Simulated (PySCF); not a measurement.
# C2HF3 (trifluoroethylene): levels of theory compared

We compute a comparison of 6 runs (B3LYP/def2-SVPD, BHLYP/def2-SVPD, M06-L/def2-SVPD, PBE/def2-SVPD, TPSS/def2-SVPD, r2SCAN/def2-SVPD) of C2HF3 (trifluoroethylene). Input form: a Python script.

Program for the calculation: PySCF 2.14.0.

### 1 Starting point

C2HF3 has 6 atoms, charge 0, and is taken as a singlet. As SMILES, `FC=C(F)F`. The coordinates come from a PBE0-D4/def2-TZVP relaxation.

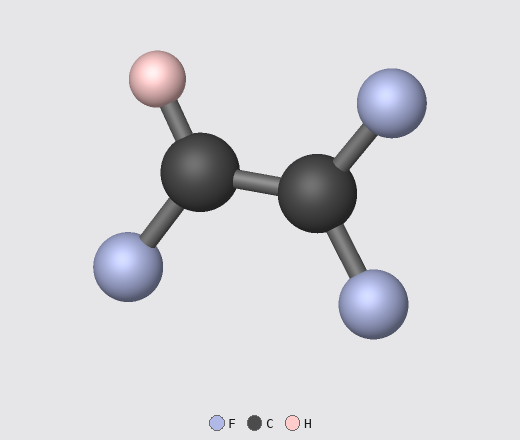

The structure, seen from a chosen angle (fluorine light blue, carbon dark grey, hydrogen pink).

### 2 The energy at B3LYP/def2-SVPD (run 1)

File run.py:

```python
from pyscf import gto, dft

mol = gto.Mole()
mol.atom = '''
F     -1.674297    -1.465672     2.479132
C     -0.667640     0.343174     1.046152
C      0.647609    -0.229224    -0.995130
F      1.091884    -2.521084    -1.805255
F      1.673352     1.487214    -2.462502
H     -0.991350     2.264648     1.650487
'''
mol.max_memory = 1860
mol.unit = 'bohr'
mol.basis = 'def2-svpd'
mol.verbose = 4
mol.build()

mf = dft.RKS(mol, xc='b3lyp')
mf.grids.level = 5
mf.conv_tol = 1e-10
mf.kernel()
if not mf.converged:
    mf = mf.newton().run(mf.mo_coeff, mf.mo_occ)

e_final = mf.e_tot
print(f'total energy: {e_final:.8f} hartree')
```

The run is started by

```
$ OMP_NUM_THREADS=1 python run.py
```

Output:

```text
PySCF version 2.14.0

[INPUT] num. atoms = 6
[INPUT] num. electrons = 40
[INPUT] charge = 0
[INPUT] spin (= nelec alpha-beta = 2S) = 0
[INPUT] symmetry False subgroup None
[INPUT] Mole.unit = bohr
[INPUT] Symbol           X                Y                Z      unit          X                Y                Z       unit  Magmom
[INPUT]  1 F     -0.885999816712  -0.775600221084   1.311900157263 AA   -1.674297000000  -1.465672000000   2.479132000000 Bohr   0.0
[INPUT]  2 C     -0.353299873099   0.181599860180   0.553599797558 AA   -0.667640000000   0.343174000000   1.046152000000 Bohr   0.0
[INPUT]  3 C      0.342699924387  -0.121300116996  -0.526600117903 AA    0.647609000000  -0.229224000000  -0.995130000000 Bohr   0.0
[INPUT]  4 F      0.577800129768  -1.334100199615  -0.955299805899 AA    1.091884000000  -2.521084000000  -1.805255000000 Bohr   0.0
[INPUT]  5 F      0.885499744247   0.786999756561  -1.303099940245 AA    1.673352000000   1.487214000000  -2.462502000000 Bohr   0.0
[INPUT]  6 H     -0.524599828046   1.198400112356   0.873400107320 AA   -0.991350000000   2.264648000000   1.650487000000 Bohr   0.0

nuclear repulsion = 173.973940276978
number of shells = 47
number of NR pGTOs = 169
number of NR cGTOs = 117
basis = def2-svpd
ecp = {}

******** <class 'pyscf.dft.rks.RKS'> ********
method = RKS
initial guess = minao
damping factor = 0
level_shift factor = 0
DIIS = <class 'pyscf.scf.diis.CDIIS'>
diis_start_cycle = 1
diis_space = 8
diis_damp = 0
SCF conv_tol = 1e-10
SCF conv_tol_grad = None
SCF max_cycles = 50
direct_scf = True
direct_scf_tol = 1e-13
XC library pyscf.dft.libxc version 7.0.0
    S. Lehtola, C. Steigemann, M. J.T. Oliveira, and M. A.L. Marques.,  SoftwareX 7, 1–5 (2018)
XC functionals = b3lyp
    P. J. Stephens, F. J. Devlin, C. F. Chabalowski, and M. J. Frisch.,  J. Phys. Chem. 98, 11623 (1994)
radial grids:
    Treutler-Ahlrichs [JCP 102, 346 (1995); DOI:10.1063/1.469408] (M4) radial grids

becke partition: Becke, JCP 88, 2547 (1988); DOI:10.1063/1.454033
pruning grids: <function nwchem_prune>
grids dens level: 5
symmetrized grids: False
atomic radii adjust function: <function treutler_atomic_radii_adjust>
small_rho_cutoff = 0
Set gradient conv threshold to 1e-05
Initial guess from minao.
tot grids = 241136
init E= -376.761614132137
  HOMO = -0.252801817675659  LUMO = -0.00834786881762195  gap/eV = 6.65193
cycle= 1 E= -375.953531435599  delta_E= 0.808  |g|= 0.66  |ddm|=    3
  HOMO = -0.282803170921285  LUMO = -0.0366913808895983  gap/eV = 6.69704
cycle= 2 E= -375.834910755908  delta_E= 0.119  |g|= 1.07  |ddm|= 1.31
  HOMO = -0.276270888651777  LUMO = 0.00100241986038618  gap/eV = 7.54499
cycle= 3 E= -376.026509254191  delta_E= -0.192  |g|= 0.0802  |ddm|= 0.823
  HOMO = -0.276046537109963  LUMO = 0.00144549153050733  gap/eV = 7.55094
cycle= 4 E= -376.027258881738  delta_E= -0.00075  |g|= 0.0497  |ddm|= 0.103
  HOMO = -0.277182876028341  LUMO = 0.00120715093433788  gap/eV = 7.57538
cycle= 5 E= -376.027686312594  delta_E= -0.000427  |g|= 0.00734  |ddm|= 0.0418
  HOMO = -0.277131160525228  LUMO = 0.00125874070697041  gap/eV = 7.57538
cycle= 6 E= -376.027693397347  delta_E= -7.08e-06  |g|= 0.00387  |ddm|= 0.00947
  HOMO = -0.277111671182272  LUMO = 0.00131333312301241  gap/eV = 7.57633
cycle= 7 E= -376.027696801443  delta_E= -3.4e-06  |g|= 0.000232  |ddm|= 0.00377
  HOMO = -0.27708042712708  LUMO = 0.00134621468965967  gap/eV = 7.57637
cycle= 8 E= -376.027696810375  delta_E= -8.93e-09  |g|= 0.00013  |ddm|= 0.000387
  HOMO = -0.277091983861951  LUMO = 0.00133607760558441  gap/eV = 7.57641
cycle= 9 E= -376.027696813062  delta_E= -2.69e-09  |g|= 5.14e-05  |ddm|= 0.000122
  HOMO = -0.277094498682993  LUMO = 0.0013331571725077  gap/eV = 7.57640
cycle= 10 E= -376.027696813471  delta_E= -4.09e-10  |g|= 9.27e-06  |ddm|= 4.32e-05
  HOMO = -0.277092803107569  LUMO = 0.00133461301421889  gap/eV = 7.57640
cycle= 11 E= -376.027696813488  delta_E= -1.66e-11  |g|= 1.84e-06  |ddm|= 1.23e-05
  HOMO = -0.277093112531815  LUMO = 0.00133441885404117  gap/eV = 7.57640
Extra cycle  E= -376.027696813489  delta_E= -1.14e-12  |g|= 2.6e-06  |ddm|= 4.1e-06
converged SCF energy = -376.027696813489
total energy: -376.02769681 hartree
```

Wall time 25 s (1 thread of Arm Neoverse V2, shared host); peak memory 0.63 GiB.

### 3 The energy at BHLYP/def2-SVPD (run 2)

File input.py:

```python
# FC=C(F)F
from pyscf import gto, dft

mol = gto.M(
    atom='''
F       -0.886000      -0.775600       1.311900
C       -0.353300       0.181600       0.553600
C        0.342700      -0.121300      -0.526600
F        0.577800      -1.334100      -0.955300
F        0.885500       0.787000      -1.303100
H       -0.524600       1.198400       0.873400
''',
    basis='def2-svpd',
    max_memory=1860,
    charge=0,
    spin=0,
    verbose=3,
)

mf = dft.RKS(mol)
mf.xc = 'bhandhlyp'
mf.grids.level = 5
mf.conv_tol = 1e-10
mf.kernel()
if not mf.converged:
    mf = mf.newton().run(mf.mo_coeff, mf.mo_occ)

e_tot = mf.e_tot
print(f'total energy: {e_tot:.8f} hartree')
```

The run is started by

```
$ OMP_NUM_THREADS=1 python input.py
```

Output:

```text
converged SCF energy = -375.86354457659
total energy: -375.86354458 hartree
```

Wall time 26 s (1 thread of Arm Neoverse V2, shared host); peak memory 0.63 GiB.

Runs 3 to 5 aren't shown in full; the table further down has their settings and results.

### 4 The energy at r2SCAN/def2-SVPD (run 6)

File run.py:

```python
from pyscf import gto, dft

system = gto.M(
    atom='''
F       -0.886000      -0.775600       1.311900
C       -0.353300       0.181600       0.553600
C        0.342700      -0.121300      -0.526600
F        0.577800      -1.334100      -0.955300
F        0.885500       0.787000      -1.303100
H       -0.524600       1.198400       0.873400
''',
    basis='def2-svpd',
    verbose=3,
    spin=0,
    charge=0,
    max_memory=1860,
)

mf = dft.RKS(system)
mf.xc = 'r2scan'
mf.grids.level = 5
mf.conv_tol = 1e-10
mf.kernel()
if not mf.converged:
    mf = mf.newton().run(mf.mo_coeff, mf.mo_occ)

etot = mf.e_tot
print('E(%s) = %.9f' % ('R2SCAN', etot))
```

The run is started by

```
$ OMP_NUM_THREADS=1 python run.py
```

Output:

```text
converged SCF energy = -375.853248294868
E(R2SCAN) = -375.853248295
```

It took 53 s on 1 thread of Arm Neoverse V2, shared host; peak memory 0.67 GiB.

### 5 The series

```csv
run,level,energy (Eh),dipole moment (D),HOMO energy (eV),LUMO energy (eV),wall time
1,B3LYP/def2-SVPD,-376.027697,1.29,-7.54,0.04,25 s
2,BHLYP/def2-SVPD,-375.863545,1.41,-9.07,0.96,26 s
3,M06-L/def2-SVPD,-375.972198,1.17,-6.55,-0.31,57 s
4,PBE/def2-SVPD,-375.661018,1.16,-6.32,-0.66,23 s
5,TPSS/def2-SVPD,-376.062083,1.20,-6.37,-0.49,53 s
6,r2SCAN/def2-SVPD,-375.853248,1.20,-6.59,-0.41,53 s
```

### 6 Summary of results

| quantity | value |
| --- | --- |
| run 6: total energy | -375.85325 Eh |
| run 6: dipole moment | 1.20 D |
| run 6: HOMO energy | -6.59 eV |
| run 6: LUMO energy | -0.41 eV |
| run 6: HOMO–LUMO gap | 6.18 eV |

The dipole moment (its size) runs from 1.16 D (PBE/def2-SVPD) to 1.41 D (BHLYP/def2-SVPD). The HOMO–LUMO gap runs from 5.66 eV (PBE/def2-SVPD) to 10.03 eV (BHLYP/def2-SVPD). Totals of different functionals can't be ranked against each other. All runs together took 3.9 min, the longest 57 s.
